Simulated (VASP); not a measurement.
# Cu2O (Cuprite): the relaxed cell at several levels, part 2 of 3

Which functional gives the lattice of Cu2O (Cuprite) as experiment finds it, and is a dearer one worth its cost? The start is a cell from a database of measured crystal structures.

VASP 6.6.1, plane waves and PAW; the level of theory is named at each step.

Still holding for the runs below: This run has no spin polarisation, although Cu can carry a moment.

So far. Step 2 (Relaxation with LDA): It ends with forces that vanish by symmetry and a pressure of -0.07 GPa. The volume lies -5.4 % from that of the database's start, which holds the thermal and zero-point expansion of its experiment. LDA is known to overbind. The conventional cell has a = 4.182 Å.

The database entry behind the starting cell differs from later determinations by our own check (0.1 to 0.3 % short, probably kX units), so it need not match the best structure at ambient conditions.

**3. Relaxation with PBEsol**

This step: PBEsol; plane waves and PAW (Cu, O) (VASP 6.6.1).

PBEsol restores the gradient expansion of exchange and is tuned for the cells of solids.

Contents of INCAR:

```
SYSTEM = Cu2O
PREC = Accurate
ENCUT = 560
EDIFF = 1E-06
NELM = 100
ISMEAR = -1
SIGMA = 0.05
LREAL = .FALSE.
ALGO = Normal
GGA = PS
NBANDS = 34
LASPH = .TRUE.
LORBIT = 11
LWAVE = .FALSE.
LCHARG = .FALSE.
KPAR = 4
IBRION = 2
NSW = 60
ISIF = 3
EDIFFG = -0.01
```

Contents of POSCAR:

```
Cu2O
1.0
    4.2600000000      0.0000000000      0.0000000000
    0.0000000000      4.2600000000      0.0000000000
    0.0000000000      0.0000000000      4.2600000000
Cu O
4 2
Direct
    0.2500000000      0.2500000000      0.2500000000
    0.2500000000      0.7500000000      0.7500000000
    0.7500000000      0.7500000000      0.2500000000
    0.7500000000      0.2500000000      0.7500000000
    0.0000000000      0.0000000000      0.0000000000
    0.5000000000      0.5000000000      0.5000000000
```

Contents of KPOINTS:

```
Automatic mesh
0
Gamma
5 5 5
0 0 0
```

Potentials, in the order of the species: Cu and O (PBE family, release 64).

On the command line:

```bash
mpirun -np 4 vasp_std
```

Numbers of over 12 decimals in the logs are rounded to 6 here.

The log of the run:

```text
[banner, memory and clock lines left out]
running    4 mpi-ranks, on    1 nodes
 distrk:  each k-point on    1 cores,    4 groups
 distr:  one band on    1 cores,    1 groups

 POSCAR found type information on POSCAR CuO
 POSCAR found :  2 types and       6 ions
 [... a notice as in an earlier step ...]

 LDA part: xc-table for (Slater+PW92), standard interpolation
 POSCAR, INCAR and KPOINTS ok, starting setup
 FFT: planning ... GRIDC
 FFT: planning ... GRID_SOFT
 FFT: planning ... GRID
 WAVECAR not read
 entering main loop
       N       E                     dE             d eps       ncg     rms          rms(c)
DAV:   1     0.539920320355E+03    0.53992E+03   -0.26763E+04   680   0.277E+03
DAV:   2     0.612256671793E+02   -0.47869E+03   -0.46458E+03   680   0.487E+02
DAV:   3    -0.296051746425E+02   -0.90831E+02   -0.87291E+02   968   0.233E+02
DAV:   4    -0.361417916650E+02   -0.65366E+01   -0.64500E+01  1056   0.685E+01
DAV:   5    -0.362357182841E+02   -0.93927E-01   -0.93084E-01   978   0.966E+00    0.193E+01
DAV:   6    -0.339010421371E+02    0.23347E+01   -0.70532E+01   866   0.160E+02    0.135E+01
DAV:   7    -0.298826648427E+02    0.40184E+01   -0.16684E+01   870   0.102E+02    0.328E+00
DAV:   8    -0.299956239619E+02   -0.11296E+00   -0.22204E+00   928   0.979E+00    0.157E+00
DAV:   9    -0.299691359222E+02    0.26488E-01   -0.13996E-01   970   0.496E+00    0.887E-01
DAV:  10    -0.299567905531E+02    0.12345E-01   -0.71194E-02   956   0.495E+00    0.280E-01
DAV:  11    -0.299554367384E+02    0.13538E-02   -0.72900E-03  1070   0.111E+00    0.540E-02
DAV:  12    -0.299554180619E+02    0.18676E-04   -0.74198E-04   864   0.282E-01    0.312E-02
DAV:  13    -0.299554159263E+02    0.21356E-05   -0.21491E-04   912   0.227E-01    0.148E-02
DAV:  14    -0.299554125299E+02    0.33964E-05   -0.21838E-05   884   0.102E-01    0.436E-03
DAV:  15    -0.299554122843E+02    0.24569E-06   -0.74148E-07   426   0.170E-02
   1 F= -.29955412E+02 E0= -.29955337E+02  d E =-.299554E+02
 curvature:   0.00 expect dE= 0.000E+00 dE for cont linesearch  0.000E+00
 trial: gam= 0.00000 g(F)=  0.711E-56 g(S)=  0.330E-01 ort = 0.000E+00 (trialstep = 0.100E+01)
 search vector abs. value=  0.330E-01
 bond charge predicted
       N       E                     dE             d eps       ncg     rms          rms(c)
DAV:   1    -0.308567733750E+02   -0.90136E+00   -0.13560E+01   800   0.601E+01    0.789E+00
DAV:   2    -0.303806057423E+02    0.47617E+00   -0.92296E+00   796   0.576E+01    0.382E+00
DAV:   3    -0.299844571553E+02    0.39615E+00   -0.18157E+00   778   0.306E+01    0.111E+00
DAV:   4    -0.299724620608E+02    0.11995E-01   -0.61961E-02  1004   0.237E+00    0.675E-01
DAV:   5    -0.299687346825E+02    0.37274E-02   -0.38617E-02  1128   0.351E+00    0.470E-01
DAV:   6    -0.299641583054E+02    0.45764E-02   -0.15206E-02  1050   0.189E+00    0.102E-01
DAV:   7    -0.299641794804E+02   -0.21175E-04   -0.22383E-03   936   0.310E-01    0.226E-02
DAV:   8    -0.299641784514E+02    0.10291E-05   -0.10815E-04   970   0.729E-02    0.128E-02
DAV:   9    -0.299641750334E+02    0.34180E-05   -0.11526E-05   784   0.382E-02    0.280E-03
DAV:  10    -0.299641750947E+02   -0.61373E-07   -0.18396E-06   500   0.110E-02
   2 F= -.29964175E+02 E0= -.29964133E+02  d E =-.876281E-02
 trial-energy change:   -0.008763  1 .order   -0.009052   -0.033008    0.014904
 step:   0.6811(harm=  0.6889)  dis= 0.00000  next Energy=   -29.966561 (dE=-0.111E-01)
 bond charge predicted
       N       E                     dE             d eps       ncg     rms          rms(c)
DAV:   1    -0.300547884776E+02   -0.90613E-01   -0.13984E+00   788   0.200E+01    0.241E+00
DAV:   2    -0.299993268224E+02    0.55462E-01   -0.82458E-01   798   0.171E+01    0.106E+00
DAV:   3    -0.299695289779E+02    0.29798E-01   -0.15651E-01   834   0.856E+00    0.407E-01
DAV:   4    -0.299675479435E+02    0.19810E-02   -0.32991E-03   978   0.102E+00    0.214E-01
DAV:   5    -0.299667852099E+02    0.76273E-03   -0.16509E-03  1168   0.794E-01    0.801E-02
DAV:   6    -0.299666607694E+02    0.12444E-03   -0.58139E-04  1034   0.301E-01    0.141E-02
DAV:   7    -0.299666647511E+02   -0.39817E-05   -0.57590E-05   788   0.494E-02    0.637E-03
DAV:   8    -0.299666656295E+02   -0.87838E-06   -0.19018E-06   500   0.159E-02
   3 F= -.29966666E+02 E0= -.29966615E+02  d E =-.112533E-01
 curvature:  -0.34 expect dE=-0.242E-05 dE for cont linesearch -0.242E-05
 trial: gam= 0.00000 g(F)=  0.205E-55 g(S)=  0.702E-05 ort =-0.482E-03 (trialstep = 0.936E+00)
 search vector abs. value=  0.702E-05
 reached required accuracy - stopping structural energy minimisation
```

The job ended after 14 s (4 MPI ranks of Intel Xeon 6975P-C (Granite Rapids), shared host; peak memory 0.84 GiB).

From OUTCAR (step 3):

```text
 Found     10 irreducible k-points:

   NELECT =      56.0000    total number of electrons

 E-fermi :   5.1414

 k-point     1 :       0.0000    0.0000    0.0000
  band No.  band energies     occupation
    ...
     24       3.2149      2.00000
     25       3.2149      2.00000
     26       4.8273      1.99627
     27       4.8273      1.99627
     28       4.8273      1.99627
     29       5.3763      0.01805
     30       5.9407      0.00000
     31       5.9407      0.00000
     32      12.8462      0.00000
     33      12.8462      0.00000
    ...

 k-point     2 :       0.2000    0.0000    0.0000
  band No.  band energies     occupation
    ...
     24       3.1912      2.00000
     25       3.1912      2.00000
     26       3.6959      2.00000
     27       4.7260      1.99951
     28       4.7260      1.99951
     29       5.7234      0.00002
     30       6.5726      0.00000
     31       7.1400      0.00000
     32      12.2674      0.00000
     33      12.4082      0.00000
    ...

  Total        0.0170652      0.0170652      0.0170652     -0.0000000      0.0000000      0.0000000
  in kB        0.3605503      0.3605503      0.3605503     -0.0000000      0.0000000      0.0000000
  external PRESSURE =       0.3605503 kB  Pullay stress =       0.0000000 kB

  energy-cutoff  :      560.00
  volume of cell :       75.83
      direct lattice vectors                 reciprocal lattice vectors
     4.232711160  0.000000000 -0.000000000     0.236255195 -0.000000000 -0.000000000
     0.000000000  4.232711160  0.000000000    -0.000000000  0.236255195 -0.000000000
     0.000000000  0.000000000  4.232711160     0.000000000 -0.000000000  0.236255195

 POSITION                                       TOTAL-FORCE (eV/Angst)
 -----------------------------------------------------------------------------------
      1.05818      1.05818      1.05818         0.000000     -0.000000     -0.000000
      1.05818      3.17453      3.17453        -0.000000     -0.000000      0.000000
      3.17453      3.17453      1.05818        -0.000000      0.000000      0.000000
      3.17453      1.05818      3.17453         0.000000      0.000000     -0.000000
      0.00000      0.00000      0.00000        -0.000000      0.000000      0.000000
      2.11636      2.11636      2.11636        -0.000000      0.000000      0.000000
 -----------------------------------------------------------------------------------
    total drift:                                0.000000      0.000000      0.000000

  FREE ENERGIE OF THE ION-ELECTRON SYSTEM (eV)
  ---------------------------------------------------
  free  energy   TOTEN  =       -29.9666656295 eV

  energy  without entropy=      -29.9665644854  energy(sigma->0) =      -29.96661506

 total charge
# of ion       s       p       d       tot
------------------------------------------
    1        0.435   0.344   9.223  10.003
    2        0.435   0.344   9.223  10.003
    3        0.435   0.344   9.223  10.003
    4        0.435   0.344   9.223  10.003
    5        1.536   3.478   0.000   5.014
    6        1.536   3.478   0.000   5.014
--------------------------------------------------
tot          4.813   8.333  36.894  50.039

[... 9 parts as in an earlier step ...]

[... 5 further parts left out ...]
```

CONTCAR:

```
Cu2O
   1.00000000000000
     4.2327111601925553    0.0000000000000000   -0.0000000000000000
     0.0000000000000000    4.2327111601925553    0.0000000000000000
     0.0000000000000000    0.0000000000000000    4.2327111601925553
  Cu              O
     4     2
Direct
     0.2500000000000000    0.2500000000000000    0.2500000000000000
     0.2500000000000000    0.7500000000000000    0.7500000000000000
     0.7500000000000000    0.7500000000000000    0.2500000000000000
     0.7500000000000000    0.2500000000000000    0.7500000000000000
     0.0000000000000000    0.0000000000000000    0.0000000000000000
     0.5000000000000000    0.5000000000000000    0.5000000000000000
```

The PAW data sets were made with PBE, which is usual practice but a small mismatch for other functionals.

The steps of the relaxation:

```tsv
step	energy less that of the first step (eV)	largest force (eV/Å)	pressure (GPa)	volume (Å³)
1	0.0000	0.0000	-2.42	77.31
2	-0.0088	0.0000	1.13	75.15
3	-0.0113	0.0000	0.04	75.83
```

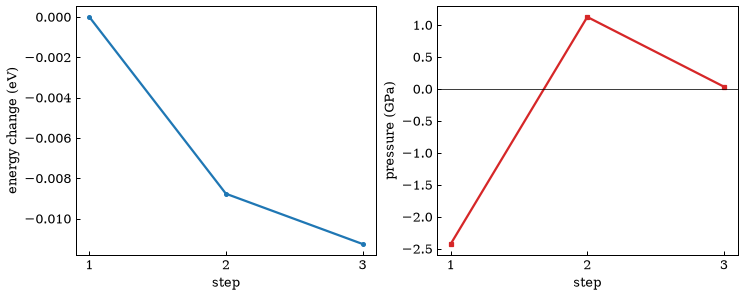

Energy and pressure along the relaxation.

```tsv
conventional cell, symmetrised	before	after	change
a (Å)	4.260	4.233	-0.6 %
b (Å)	4.260	4.233	-0.6 %
c (Å)	4.260	4.233	-0.6 %
volume (Å³/atom)	12.88	12.64	-1.9 %
```

Final coordinates:

```cif
data_structure
_symmetry_space_group_name_H-M 'P 1'
_symmetry_Int_Tables_number 1
_cell_length_a 4.2327
_cell_length_b 4.2327
_cell_length_c 4.2327
_cell_angle_alpha 90.000
_cell_angle_beta 90.000
_cell_angle_gamma 90.000
_cell_volume 75.83
loop_
_atom_site_label
_atom_site_type_symbol
_atom_site_fract_x
_atom_site_fract_y
_atom_site_fract_z
_atom_site_occupancy
Cu1 Cu 0.25000 0.25000 0.25000 1
Cu2 Cu 0.25000 0.75000 0.75000 1
Cu3 Cu 0.75000 0.75000 0.25000 1
Cu4 Cu 0.75000 0.25000 0.75000 1
O5 O 0.00000 0.00000 0.00000 1
O6 O 0.50000 0.50000 0.50000 1
```

Numbers from this step:

```
free energy (TOTEN)             : -29.97 eV
energy at zero smearing         : -29.97 eV
Fermi energy                    : 5.141 eV
pressure                        : 0.03606 GPa
SCF cycles over all ionic steps : 33
gap on the k-mesh               : 0.5490 eV
least direct gap on the k-mesh  : 0.5490 eV
```

It ends at 12.64 Å³/atom, -1.9 % from the start, with 0.04 GPa left. The conventional cell has a = 4.233 Å.

**4. Relaxation with PBE**

This step: PBE; plane waves and PAW (Cu, O) (VASP 6.6.1).

PBE, the usual starting point, adds the gradient of the density.

INCAR: that of step 3 with these lines changed.

```diff
@@ -9,3 +9,3 @@
 ALGO = Normal
-GGA = PS
+GGA = PE
 NBANDS = 34
```

POSCAR is that of step 3.

KPOINTS is that of step 3.

On the command line:

```bash
mpirun -np 4 vasp_std
```

The log of the run:

```text
[banner, memory and clock lines left out]
running    4 mpi-ranks, on    1 nodes
[...]
LDA part: xc-table for (Slater+PW92), standard interpolation
 POSCAR, INCAR and KPOINTS ok, starting setup
[...]
entering main loop
       N       E                     dE             d eps       ncg     rms          rms(c)
DAV:   1     0.544098810736E+03    0.54410E+03   -0.26838E+04   680   0.278E+03
DAV:   2     0.651860280168E+02   -0.47891E+03   -0.46451E+03   680   0.489E+02
DAV:   3    -0.267622980983E+02   -0.91948E+02   -0.88452E+02   960   0.235E+02
DAV:   4    -0.332807983037E+02   -0.65185E+01   -0.64348E+01  1050   0.678E+01
[...]
DAV:  13    -0.272537094881E+02   -0.12141E-04   -0.17157E-04   924   0.162E-01    0.891E-03
DAV:  14    -0.272537083282E+02    0.11599E-05   -0.12160E-05   832   0.736E-02    0.321E-03
DAV:  15    -0.272537081584E+02    0.16985E-06   -0.72586E-07   424   0.202E-02
   1 F= -.27253708E+02 E0= -.27253652E+02  d E =-.272537E+02
[...]
2 F= -.27282694E+02 E0= -.27282559E+02  d E =-.289857E-01
 trial-energy change:   -0.028986  1 .order   -0.029772   -0.091915    0.032370
 step:   0.7321(harm=  0.7395)  dis= 0.00000  next Energy=   -27.287045 (dE=-0.333E-01)
[...]
N       E                     dE             d eps       ncg     rms          rms(c)
DAV:   1    -0.274589863852E+02   -0.17629E+00   -0.26528E+00   800   0.266E+01    0.343E+00
DAV:   2    -0.273624099087E+02    0.96576E-01   -0.17572E+00   798   0.245E+01    0.164E+00
DAV:   3    -0.272915284267E+02    0.70881E-01   -0.34912E-01   794   0.129E+01    0.526E-01
DAV:   4    -0.272885960168E+02    0.29324E-02   -0.81502E-03  1044   0.115E+00    0.298E-01
DAV:   5    -0.272874499207E+02    0.11461E-02   -0.46887E-03  1176   0.124E+00    0.156E-01
DAV:   6    -0.272869731532E+02    0.47677E-03   -0.18503E-03  1046   0.580E-01    0.286E-02
DAV:   7    -0.272869820628E+02   -0.89096E-05   -0.21842E-04   860   0.935E-02    0.989E-03
DAV:   8    -0.272869798051E+02    0.22577E-05   -0.10806E-05   822   0.251E-02    0.306E-03
DAV:   9    -0.272869791718E+02    0.63332E-06   -0.12111E-06   418   0.141E-02
   3 F= -.27286979E+02 E0= -.27286871E+02  d E =-.332710E-01
[...]
reached required accuracy - stopping structural energy minimisation
```

Elapsed: 14 s, on 4 MPI ranks; peak memory 0.84 GiB.

Parts of OUTCAR (step 4):

```text
  Total        0.0149009      0.0149009      0.0149009      0.0000000      0.0000000      0.0000000
  in kB        0.2984068      0.2984068      0.2984068      0.0000000      0.0000000      0.0000000
  external PRESSURE =       0.2984068 kB  Pullay stress =       0.0000000 kB

 POSITION                                       TOTAL-FORCE (eV/Angst)
 -----------------------------------------------------------------------------------
      1.07724      1.07724      1.07724        -0.000000      0.000000      0.000000
      1.07724      3.23171      3.23171        -0.000000      0.000000      0.000000
      3.23171      3.23171      1.07724        -0.000000     -0.000000      0.000000
      3.23171      1.07724      3.23171         0.000000     -0.000000     -0.000000
     -0.00000      0.00000      0.00000         0.000000      0.000000     -0.000000
      2.15447      2.15447      2.15447         0.000000      0.000000     -0.000000
 -----------------------------------------------------------------------------------
    total drift:                                0.000000      0.000000      0.000000

  FREE ENERGIE OF THE ION-ELECTRON SYSTEM (eV)
  ---------------------------------------------------
  free  energy   TOTEN  =       -27.2869791718 eV

  energy  without entropy=      -27.2867627251  energy(sigma->0) =      -27.28687095

[... 2 parts as in an earlier step ...]

[... 2 further parts left out ...]
[key lines of the parts left out:]
E-fermi :   4.6707
```

Relaxation path:

```tsv
step	energy less that of the first step (eV)	largest force (eV/Å)	pressure (GPa)	volume (Å³)
1	0.0000	0.0000	4.05	77.31
2	-0.0290	0.0000	-1.36	81.01
3	-0.0333	0.0000	0.03	80.00
```

```tsv
conventional cell, symmetrised	before	after	change
a (Å)	4.260	4.309	+1.1 %
b (Å)	4.260	4.309	+1.1 %
c (Å)	4.260	4.309	+1.1 %
volume (Å³/atom)	12.88	13.33	+3.5 %
```

The relaxed structure:

```
Cu O
1.0
     4.30895    0.00000    0.00000
     0.00000    4.30895    0.00000
     0.00000    0.00000    4.30895
Cu O
4 2
Direct
  0.25000 0.25000 0.25000
  0.25000 0.75000 0.75000
  0.75000 0.75000 0.25000
  0.75000 0.25000 0.75000
  0.00000 0.00000 0.00000
  0.50000 0.50000 0.50000
```

It ends at 13.33 Å³/atom, +3.5 % from the start, with 0.03 GPa left. The conventional cell has a = 4.309 Å.

**5. Relaxation with r2SCAN**

This step: r2SCAN; plane waves and PAW (Cu, O) (VASP 6.6.1).

r2SCAN adds the kinetic-energy density, costs more than a GGA and is run with LASPH.

INCAR: that of step 4 with these lines changed.

```diff
@@ -9,5 +9,5 @@
 ALGO = Normal
-GGA = PE
+METAGGA = R2SCAN
+LASPH = .TRUE.
 NBANDS = 34
-LASPH = .TRUE.
 LORBIT = 11
```

POSCAR is that of step 4.

KPOINTS is that of step 4.

On the command line:

```bash
mpirun -np 4 vasp_std
```

The log of the run:

```text
[banner, memory and clock lines left out]
running    4 mpi-ranks, on    1 nodes
[...]
[... a notice as in an earlier step ...]

 LDA part: xc-table for (None), standard interpolation
 POSCAR, INCAR and KPOINTS ok, starting setup
[...]
entering main loop
       N       E                     dE             d eps       ncg     rms          rms(c)
DAV:   1     0.516447528521E+03    0.51645E+03   -0.27494E+04   680   0.284E+03
DAV:   2     0.244924493470E+02   -0.49196E+03   -0.47735E+03   680   0.501E+02
DAV:   3    -0.691989052098E+02   -0.93691E+02   -0.90147E+02   960   0.241E+02
DAV:   4    -0.757111228423E+02   -0.65122E+01   -0.64273E+01  1048   0.690E+01
[...]
DAV:  14    -0.582106540203E+02    0.13144E-04   -0.54750E-05   986   0.161E-01    0.465E-03
DAV:  15    -0.582106535339E+02    0.48639E-06   -0.13305E-05   858   0.237E-02    0.311E-03
DAV:  16    -0.582106532714E+02    0.26253E-06   -0.25242E-07   398   0.965E-03
   1 F= -.58210653E+02 E0= -.58210645E+02  d E =-.582107E+02
[...]
N       E                     dE             d eps       ncg     rms          rms(c)
DAV:   1    -0.582148773101E+02   -0.42238E-02   -0.66254E-02   790   0.431E+00    0.519E-01
DAV:   2    -0.582120393870E+02    0.28379E-02   -0.37285E-02   814   0.360E+00    0.208E-01
DAV:   3    -0.582107925289E+02    0.12469E-02   -0.66059E-03   812   0.176E+00    0.840E-02
DAV:   4    -0.582107721687E+02    0.20360E-04   -0.18888E-04  1008   0.196E-01    0.394E-02
DAV:   5    -0.582107679446E+02    0.42241E-05   -0.14912E-04  1216   0.170E-01    0.308E-02
DAV:   6    -0.582107478497E+02    0.20095E-04   -0.58554E-05   990   0.789E-02    0.711E-03
DAV:   7    -0.582107474529E+02    0.39676E-06   -0.82543E-06   740   0.191E-02
   2 F= -.58210747E+02 E0= -.58210740E+02  d E =-.941816E-04
 trial-energy change:   -0.000094  1 .order   -0.000088   -0.000160   -0.000015
 step:   1.0814(harm=  1.1053)  dis= 0.00000  next Energy=   -58.210748 (dE=-0.948E-04)
 reached required accuracy - stopping structural energy minimisation
```

Run time: 29 s. Hardware: 4 MPI ranks; peak memory 0.89 GiB; 1.9 min of CPU time.

Parts of OUTCAR (step 5):

```text
  Total       -0.0077568     -0.0077568     -0.0077568     -0.0000000      0.0000000      0.0000000
  in kB       -0.1610705     -0.1610705     -0.1610705     -0.0000000      0.0000000      0.0000000
  external PRESSURE =      -0.1610705 kB  Pullay stress =       0.0000000 kB

 POSITION                                       TOTAL-FORCE (eV/Angst)
 -----------------------------------------------------------------------------------
      1.06430      1.06430      1.06430        -0.000000      0.000000     -0.000000
      1.06430      3.19291      3.19291         0.000000     -0.000000      0.000000
      3.19291      3.19291      1.06430        -0.000000      0.000000      0.000000
      3.19291      1.06430      3.19291         0.000000      0.000000     -0.000000
      4.25721      4.25721      0.00000         0.000000     -0.000000      0.000000
      2.12861      2.12861      2.12861        -0.000000      0.000000     -0.000000
 -----------------------------------------------------------------------------------
    total drift:                                0.000000      0.000000      0.000000

  FREE ENERGIE OF THE ION-ELECTRON SYSTEM (eV)
  ---------------------------------------------------
  free  energy   TOTEN  =       -58.2107474529 eV

  energy  without entropy=      -58.2107323814  energy(sigma->0) =      -58.21073992

[... 2 parts as in an earlier step ...]

[... 2 further parts left out ...]
[key lines of the parts left out:]
E-fermi :   5.0440
```

Little changed from the start: no atom moved by 0.005 Å and no cell edge by 0.1 %.

It ends at 12.86 Å³/atom, -0.2 % from the start, with -0.02 GPa left. The conventional cell has a = 4.257 Å.

(Part 2 of 3 ends here.)

[Lines on the potential files, build, host, timing and source positions are cut from VASP's logs without a mark.]

[Logs are printed without paths, hosts, clocks, repeated set-up lines and the standing remarks that a program may print on its own settings, such as how far it seeks lower states.]

[Hosts, paths, dates, database ids (printed as entryN), source tags and the programs' standing remarks are cut or masked in the printed files.]

[A measured line is paired with the nearest computed mode of its activity, which favours agreement.]

[In band tables of VASP the shares of atoms and orbitals are scaled to a sum of 1 inside the atoms' spheres.]
